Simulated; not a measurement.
**LaHO2 (P2_1/m): relaxation for a chemical potential**

A reference phase for chemical potentials: LaHO2 (P2_1/m).

Method: plane-wave PAW DFT, PBEsol; relaxation of a reference phase for chemical potentials; PAW set soft_1.

## (1) The structure

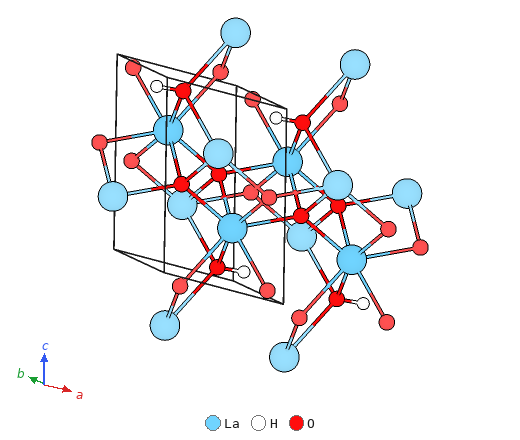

The cell as given, slightly off an axis (lanthanum blue, hydrogen white, oxygen red). 2×1×1 cells are drawn. Some periodic images of atoms are drawn too.

## (2) Reference phase

Cell and atoms are relaxed together, until forces and stress fall under their thresholds.

pbesol/input.yaml reads:

```yaml
crystal:
  lattice:
    - [4.4413501, 0.0, 0.0]
    - [0.0, 3.9349934, 0.0]
    - [-1.9279162, 0.0, 6.1174763]
  atoms:
    - { symbol: La, position: [0.3309034, 0.75, 0.69321076] }
    - { symbol: La, position: [0.6690966, 0.25, 0.30678924] }
    - { symbol: H, position: [0.01851681, 0.25, 0.92719945] }
    - { symbol: H, position: [0.98148319, 0.75, 0.07280055] }
    - { symbol: O, position: [0.24012037, 0.25, 0.46200053] }
    - { symbol: O, position: [0.75987963, 0.75, 0.53799947] }
    - { symbol: O, position: [0.24069701, 0.25, 0.93934719] }
    - { symbol: O, position: [0.75930299, 0.75, 0.06065281] }
basis:
  ecutwfc: 420
  xc_grid: 2
hamiltonian:
  xc: pbesol
  pseudopotentials: { kind: paw, paw: { folder: soft_1 }, xc_functional: pbe }
kpoints:
  mp_grid: { grid: [6, 7, 5] }
scf:
  occupations: { method: fermi_dirac, width: 0.01 }
  max_iter: 150
output:
  forces: true
  stress: true
relax:
  f_tol: 0.01
  max_steps: 60
  cell: {}
checkpoint:
  write: "../pbesol.run"
  compress: false
  write_wavefunctions: false
  write_every: 100000
```

Started as:

```console
dft run input.yaml --threads 4 --pin off --max-ram 6594MiB --backend cpu --events-out ev --progress --plain --runs-dir out
```

Numbers of over 12 decimals in the logs are rounded to 6 here.

What it wrote:

```text
[... repeated set-up lines and file paths are left out, and long positions are rounded to six places ...]
Engine: dft, x86_64-unknown-linux-gnu
Pseudopotentials: kind: paw
Pseudopotential: La, paw, valence charge 11, recommended cutoff 420 eV (normal), soft_1/La.paw
Pseudopotential: H, paw, valence charge 1, recommended cutoff 420 eV (normal), soft_1/H.paw
Pseudopotential: O, paw, valence charge 6, recommended cutoff 420 eV (normal), soft_1/O.paw
Functional definition: PBEsol
  exchange = pbesol_x
  correlation = pbesol_c
Crystal: 8 atoms, lattice volume = 106.913 Å³
Basis set: ecut = 420 eV, 2099 PW (Γ), exchange–correlation on 60×54×90 points (8 copies of the dense FFT grid, shifted against one another)
Bands: 32, of which v1, the nominal top of the filled ones, is band 24 counted from 1 (23 counted from 0)
Symmetry: 4 space group operations
Space group: P21/m (ITA 11), of the structure as read, at distance tolerance 4.7e-5 Å
k-points: 64 of 210
Non-local potential: La, projectors of the file, l = 0: 3, l = 1: 2, l = 2: 2, l = 3: 3
Non-local potential: H, projectors of the file, l = 0: 2, l = 1: 1
Non-local potential: O, projectors of the file, l = 0: 2, l = 1: 2, l = 2: 1
PAW form: soft (Blöchl's): semilocal exchange-correlation on the pseudo side does not see the compensation charge
PAW frozen core: La, regenerated for the run's functional, and the local potential with it (the file was generated under x = pbe(κ = 0.804, μ = 0.219515), c = pbe(β = 0.066725))
PAW frozen core: O, regenerated for the run's functional, and the local potential with it (the file was generated under x = pbe(κ = 0.804, μ = 0.219515), c = pbe(β = 0.066725))
PAW one-centre angular grid: La, 590 points (default); XC on 64 Gauss nodes
PAW one-centre angular grid: H, 110 points (default); XC on 64 Gauss nodes
PAW one-centre angular grid: O, 110 points (default); XC on 64 Gauss nodes
Initial density: superposition of atomic densities (chi_scale 0.1, normalization cell, long waves kept (reshape's long-wave potential 0.05 eV rms))
Initial wavefunctions: pseudopotential atomic-orbital guess
Functional: x = pbesol(κ = 0.804, μ = 0.123457), c = pbesol(β = 0.046)
SCF iter   1: F=—  HF=-14610.645482 eV  |F-HF|=—  |Δ(HF+E_count)|=         —  Δρ=5.98e-2  dr2=7.72e0  ethr=3.10e-3  ⟨swp⟩=5.2  Hψ=8436  notcnv=0
preconditioner: auto → Resta (q_TF=auto, 2.387 Å⁻¹)  ε∞=5.6  [insulator: Δε(μ)=2.409 eV  Ē_g=11.122 eV  σ=0.010 eV  W_gap=1.00  n_scr=26 (ndim 8)  ℏωp=23.8 eV  f_vac=0.000  D(μ)=0.00/eV (n_scr^D=0)  ε∞_Penn≈5.6]
SCF iter   2: F=—  HF=-14609.188196 eV  |F-HF|=—  |Δ(HF+E_count)|=    1.46e0  Δρ=3.32e-2  dr2=2.54e0  ethr=3.10e-3  ⟨swp⟩=6.0  Hψ=5123  notcnv=0  defer=185
SCF iter   3: F=—  HF=-14608.618440 eV  |F-HF|=—  |Δ(HF+E_count)|=   5.70e-1  Δρ=2.75e-2  dr2=9.00e-1  ethr=3.10e-3  ⟨swp⟩=5.3  Hψ=5158  notcnv=0  defer=197
SCF iter   4: F=—  HF=-14608.388333 eV  |F-HF|=—  |Δ(HF+E_count)|=   2.30e-1  Δρ=5.58e-3  dr2=6.95e-2  ethr=1.88e-3  ⟨swp⟩=6.7  Hψ=4261  notcnv=0  defer=210
SCF iter   5: F=—  HF=-14608.390576 eV  |F-HF|=—  |Δ(HF+E_count)|=   2.24e-3  Δρ=4.21e-3  dr2=1.49e-2  ethr=1.45e-4  ⟨swp⟩=6.8  Hψ=5665  notcnv=0  defer=216
SCF iter   6: F=—  HF=-14608.392863 eV  |F-HF|=—  |Δ(HF+E_count)|=   2.29e-3  Δρ=1.88e-3  dr2=2.96e-3  ethr=3.11e-5  ⟨swp⟩=3.7  Hψ=3874  notcnv=0  defer=212
SCF iter   7: F=—  HF=-14608.393886 eV  |F-HF|=—  |Δ(HF+E_count)|=   1.02e-3  Δρ=3.72e-4  dr2=1.64e-4  ethr=6.16e-6  ⟨swp⟩=5.0  Hψ=3568  notcnv=0  defer=208
SCF iter   8: F=—  HF=-14608.394091 eV  |F-HF|=—  |Δ(HF+E_count)|=   2.06e-4  Δρ=9.42e-5  dr2=9.29e-6  ethr=3.42e-7  ⟨swp⟩=3.4  Hψ=3792  notcnv=0  defer=208
SCF iter   9: F=—  HF=-14608.394103 eV  |F-HF|=—  |Δ(HF+E_count)|=   1.14e-5  Δρ=1.77e-5  dr2=5.08e-7  ethr=1.94e-8  ⟨swp⟩=2.7  Hψ=3707  notcnv=0  defer=208
SCF iter  10: F=-14608.394103 eV  HF=-14608.394103 eV  |F-HF|=1.74e-8  |Δ(HF+E_count)|=   6.30e-7  Δρ=3.87e-6  dr2=2.20e-8  ethr=2.08e-10  ⟨swp⟩=5.5  Hψ=7992  notcnv=0
SCF 1 converged in 10 iterations: F = -14608.394103 eV  dr2 = 2.20e-8
  greatest PAW one-centre occupation: 0.972 electrons in one spin orbital (limit 2), on the La atom at site 1 (counted from 0), in its partial waves of l = 0
relax step   1: F+E_penalty+E_count = -14608.39410346 eV  Δ(F+E_penalty+E_count) = +0.000e0 eV  max|allowed force component| = 5.625e-1 eV/Å  Δτ_max = 0.0000 Å  P = -1.929 GPa  Ω = 106.913 Å³  (10 SCF iters, dr2 threshold 1.00e-7 eV, accepted)
[... the SCF cycles and remarks between the steps are left out from here to the last step ...]
relax step   2: F+E_penalty+E_count = -14608.37447423 eV  Δ(F+E_penalty+E_count) = +1.963e-2 eV  max|allowed force component| = 2.646e-1 eV/Å  Δτ_max = 0.0687 Å  P = +4.161 GPa  Ω = 101.802 Å³  energy of the carried Pulay correction = +1.078e-2 eV  (7 SCF iters, dr2 threshold 8.00e-7 eV, rejected (line search))
relax step   3: F+E_penalty+E_count = -14608.41983363 eV  Δ(F+E_penalty+E_count) = -2.573e-2 eV  max|allowed force component| = 1.395e-1 eV/Å  Δτ_max = 0.0297 Å  P = +0.087 GPa  Ω = 104.488 Å³  energy of the carried Pulay correction = +5.048e-3 eV  (10 SCF iters, accepted)
relax step   4: F+E_penalty+E_count = -14608.42026369 eV  Δ(F+E_penalty+E_count) = -4.301e-4 eV  max|allowed force component| = 9.502e-2 eV/Å  Δτ_max = 0.0061 Å  P = +0.021 GPa  Ω = 104.551 Å³  energy of the carried Pulay correction = +4.915e-3 eV  (5 SCF iters, dr2 threshold 8.00e-7 eV, accepted)
relax step   5: F+E_penalty+E_count = -14608.42065112 eV  Δ(F+E_penalty+E_count) = -3.874e-4 eV  max|allowed force component| = 2.240e-2 eV/Å  Δτ_max = 0.0126 Å  P = +0.071 GPa  Ω = 104.692 Å³  energy of the carried Pulay correction = +4.619e-3 eV  (5 SCF iters, dr2 threshold 5.64e-7 eV, accepted)
relax step   6: F+E_penalty+E_count = -14608.42078538 eV  Δ(F+E_penalty+E_count) = -1.343e-4 eV  max|allowed force component| = 2.784e-3 eV/Å  Δτ_max = 0.0051 Å  P = -0.002 GPa  Ω = 104.686 Å³  energy of the carried Pulay correction = +4.632e-3 eV  (5 SCF iters, dr2 threshold 5.65e-8 eV, accepted)
relax step   7: F+E_penalty+E_count = -14608.41672239 eV  Δ(F+E_penalty+E_count) = +4.063e-3 eV  max|allowed force component| = 2.858e-3 eV/Å  Δτ_max = 0.0000 Å  P = -0.076 GPa  Ω = 104.686 Å³  stress off target by 1.15e-1 GPa  SCF on the basis re-selected at this cell (its energy is not comparable with the rows above)  (6 SCF iters)
relax step   8: F+E_penalty+E_count = -14608.41691324 eV  Δ(F+E_penalty+E_count) = -1.909e-4 eV  max|allowed force component| = 1.406e-2 eV/Å  Δτ_max = 0.0049 Å  P = +0.016 GPa  Ω = 104.572 Å³  energy of the carried Pulay correction = +2.225e-4 eV  (6 SCF iters, dr2 threshold 3.29e-8 eV, rejected (line search))
relax step   9: F+E_penalty+E_count = -14608.41687033 eV  Δ(F+E_penalty+E_count) = -1.479e-4 eV  max|allowed force component| = 4.494e-3 eV/Å  Δτ_max = 0.0017 Å  P = -0.016 GPa  Ω = 104.624 Å³  energy of the carried Pulay correction = +1.145e-4 eV  (8 SCF iters, accepted)
iter 1 solved again at ethr=8.54e-8 eV; its pass at ethr=3.10e-3 eV (dr2=4.10e-5 eV) is discarded
SCF iter   1: F=—  HF=-14608.416737 eV  |F-HF|=—  |Δ(HF+E_count)|=         —  Δρ=5.05e-6  dr2=3.47e-9  ethr=8.54e-8  ⟨swp⟩=4.8  Hψ=18368  notcnv=0
eigensolver tolerance schedule: the retry pair's looser diagonalisation over-reported the residual by 11816.48 of it (diagonalisation noise at 0.48 of the residual, at the tolerance the schedule requests for it); [...]
SCF iter   2: F=—  HF=-14608.416748 eV  |F-HF|=—  |Δ(HF+E_count)|=   1.06e-5  Δρ=2.60e-6  dr2=1.01e-9  ethr=7.23e-12  ⟨swp⟩=3.8  Hψ=5388  notcnv=0
SCF iter   3: F=—  HF=-14608.416748 eV  |F-HF|=—  |Δ(HF+E_count)|=   2.33e-9  Δρ=8.79e-7  dr2=4.40e-10  ethr=2.10e-12  ⟨swp⟩=2.0  Hψ=3456  notcnv=0
SCF iter   4: F=-14608.416748 eV  HF=-14608.416748 eV  |F-HF|=1.27e-11  |Δ(HF+E_count)|=  3.64e-11  Δρ=1.63e-7  dr2=8.60e-12  ethr=1.00e-12  ⟨swp⟩=3.9  Hψ=9072  notcnv=0
SCF 10 converged in 4 iterations: F = -14608.416748 eV  dr2 = 8.60e-12
relax step  10: F+E_penalty+E_count = -14608.41674770 eV  Δ(F+E_penalty+E_count) = +1.226e-4 eV  max|allowed force component| = 4.524e-3 eV/Å  Δτ_max = 0.0000 Å  P = -0.017 GPa  Ω = 104.624 Å³  stress off target by 2.52e-2 GPa  SCF on the basis re-selected at this cell (its energy is not comparable with the rows above)  (4 SCF iters)
basis re-selected at this cell: Δ(F+E_penalty+E_count) = +1.226e-4 eV, ΔP = -0.001 GPa vs the last step (what re-selecting the basis moved, of the pressure what is left beyond the Pulay correction that the steps carried, after the strain that the cell walked [...]
SCF converged after 4 iterations
Free energy (F): -14608.416748 eV
Harris-Foulkes:  -14608.416748 eV  (|F-HF|=1.27e-11)
Internal energy: -14608.416748 eV  (E = F + TS)
E sigma→0 (E₀):  -14608.416748 eV
Fermi energy:    9.246607 eV
--- Per-component energies (eV) ---
  E_band       = -103.362329
  E_kinetic    = 1076.032807
  E_local      = -2146.624785  (includes V_loc(G=0)·N_el)
  E_nonlocal   = 389.645742
  E_hartree    = 790.065851
  E_xc         = -586.746811
  E_vxc        = -678.464263  (∫ρ·V_xc dr)
  E_paw        = -11287.121147  (= ΣΔE_a)
  E_vpaw       = -324.084535  (= ΣTr[D̂ρ^β])
  E_aug_tail   = 0.001059  (compensation charges beyond the density's cutoff)
  E_ewald      = -2844.148688
  E_core_change = 0.479224  (= ΣΔE_core)
  E_smearing   = -0.000000  (= −TS)
  E_closure    = -0.000000  (closes the sum)
  Σ components = -14608.416748   (vs F -14608.416748, Δ=0.00e0)
--- Forces (eV/Å), atoms counted from 1 ---
  atom   1  La     0.00120879     0.00000000    -0.00343101
  atom   2  La    -0.00120879     0.00000000     0.00343101
  atom   3  H     -0.00452423    -0.00000000    -0.00164501
  atom   4  H      0.00452423     0.00000000     0.00164501
  atom   5  O      0.00189622     0.00000000    -0.00101009
  atom   6  O     -0.00189622     0.00000000     0.00101009
  atom   7  O      0.00141150     0.00000000     0.00104348
  atom   8  O     -0.00141150     0.00000000    -0.00104348
  max |Σ_I F_I| component: 1.08e-18 eV/Å
--- Stress (GPa, compression-positive) ---
       -0.020978       0.000000       0.008598
        0.000000      -0.025250       0.000000
        0.008598       0.000000      -0.004072
  P = ⅓ Tr σ = -0.0168 GPa (-0.168 kbar)
--- Relaxed structure (8 steps of the walk, 6 accepted, 2 SCFs on fresh bases) ---
  F+E_penalty+E_count = -14608.41674770 eV   max|allowed force component| = 4.524e-3 eV/Å   (the final SCF, on the basis selected at the relaxed cell)
  cell:  # Å, volume = 104.6243 Å³
    - [4.408205, 2.8226109205881926e-18, 0.012712]
    - [2.5008060822051515e-18, 3.900831, -4.725063921571268e-18]
    - [-1.896019, -8.570995599418066e-18, 6.078876]
  atoms:
    - { symbol: La, position: [0.329825, 0.75, 0.693467] }
    - { symbol: La, position: [0.670175, 0.25, 0.306533] }
    - { symbol: H, position: [0.017048, 0.25, 0.932279] }
    - { symbol: H, position: [0.982952, 0.75, 0.067721] }
    - { symbol: O, position: [0.240456, 0.25, 0.462729] }
    - { symbol: O, position: [0.759544, 0.75, 0.537271] }
    - { symbol: O, position: [0.241765, 0.25, 0.941045] }
    - { symbol: O, position: [0.758235, 0.75, 0.058955] }
```

The job ended after 25 s (4 threads of Intel Xeon Platinum 8375C at 2.90GHz (Ice Lake), shared host; peak memory 0.62 GiB).

Step by step:

| step | energy less that of the first step (eV) | largest force component (eV/Å) | pressure (GPa) | volume (Å³) |
| --- | --- | --- | --- | --- |
| 1 | 0.0000 | 0.5625 | -1.93 | 106.91 |
| 2 | 0.0196 | 0.2646 | 4.16 | 101.80 |
| 3 | -0.0257 | 0.1395 | 0.09 | 104.49 |
| 4 | -0.0262 | 0.0950 | 0.02 | 104.55 |
| 5 | -0.0265 | 0.0224 | 0.07 | 104.69 |
| 6 | -0.0267 | 0.0028 | 0.00 | 104.69 |
| 7 | -0.0226 | 0.0029 | -0.08 | 104.69 |
| 8 | -0.0228 | 0.0141 | 0.02 | 104.57 |
| 9 | -0.0228 | 0.0045 | -0.02 | 104.62 |
| 10* | -0.0226 | 0.0045 | -0.02 | 104.62 |

Relaxation steps marked * repeat the geometry before them on a plane-wave basis chosen anew for their cell, so energy and pressure can jump there. The log counts 2 steps on a newly chosen plane-wave basis, not all of them marked here; energy and pressure can jump at such steps. Relaxation steps 2, 8 were tried and not accepted.

The run keeps the 4 symmetry operations that it works with, so distortions that break them were not tested.

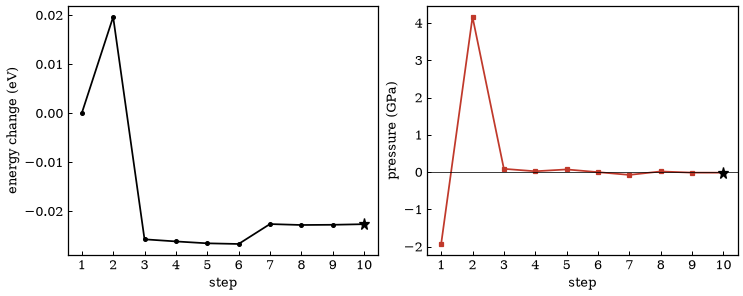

Energy and pressure along the relaxation. Stars mark steps on a basis chosen anew.

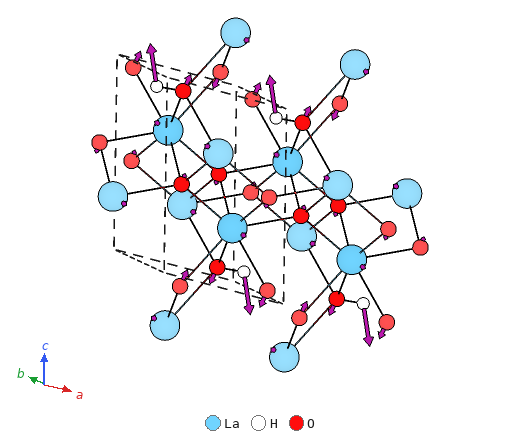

Displacements in the relaxation, exaggerated, measured against the changing cell; the longest in the cell stands for 0.03 Å. 2×1×1 cells are drawn. Some periodic images of atoms are drawn too.

| cell as run | before | after | change |
| --- | --- | --- | --- |
| a (Å) | 4.441 | 4.408 | -0.7 % |
| b (Å) | 3.935 | 3.901 | -0.9 % |
| c (Å) | 6.414 | 6.368 | -0.7 % |
| β (°) | 107.49 | 107.16 | -0.3 % |
| volume (Å³/atom) | 13.36 | 13.08 | -2.1 % |

The atoms that moved most (Å, as changes of fractional coordinates times the final cell):

| atom | dx | dy | dz | length |
| --- | --- | --- | --- | --- |
| H4 | 0.016 | 0.000 | -0.031 | 0.035 |
| H3 | -0.016 | 0.000 | 0.031 | 0.035 |
| O7 | 0.001 | 0.000 | 0.010 | 0.010 |
| O8 | -0.001 | 0.000 | -0.010 | 0.010 |
| La1 | -0.005 | 0.000 | 0.002 | 0.005 |
| La2 | 0.005 | 0.000 | -0.002 | 0.005 |

The relaxed structure:

```xyz
8
Lattice="4.4082 0.0000 0.0127 0.0000 3.9008 0.0000 -1.8960 0.0000 6.0789" Properties=species:S:1:pos:R:3 pbc="T T T"
La    0.1391    2.9256    4.2197
La    2.3731    0.9752    1.8719
H    -1.6925    0.9752    5.6674
H     4.2047    2.9256    0.4242
O     0.1826    0.9752    2.8159
O     2.3296    2.9256    3.2757
O    -0.7185    0.9752    5.7236
O     3.2307    2.9256    0.3680
```

Numbers from this step:

```
energy per atom on the program's zero : -1826.0521 eV
```

The relaxation ends with a largest force component of 0.0045 eV/Å and a pressure of -0.02 GPa.

## (3) Outcome

```yaml
formation_energy_from_la_dhcp_h_h2_molecule_and_o_o2_molecule: -2.636 eV/atom
volume_per_atom_start_and_end: 13.36 and 13.08 Å³
cell_vectors_at_the_end_lengths: 4.408, 3.901, 6.368 Å
```

**Reading.** The cell shrank by 2.1 % in volume. From the first step to the last the energy fell by 0.023 eV, across changes of basis, and the largest move was 0.035 Å (H4 and 1 other atom alike). The energy per atom is on the program's own zero and has a meaning only in differences between runs alike.

[Logs are printed without paths, hosts, clocks, repeated set-up lines and the standing remarks that a program may print on its own settings, such as how far it seeks lower states.]

[Elemental Th, Pa, Ac and Ra were run at their measured lattice, without relaxation.]

[Hosts, paths, dates, database ids (printed as entryN), source tags and the programs' standing remarks are cut or masked in the printed files.]
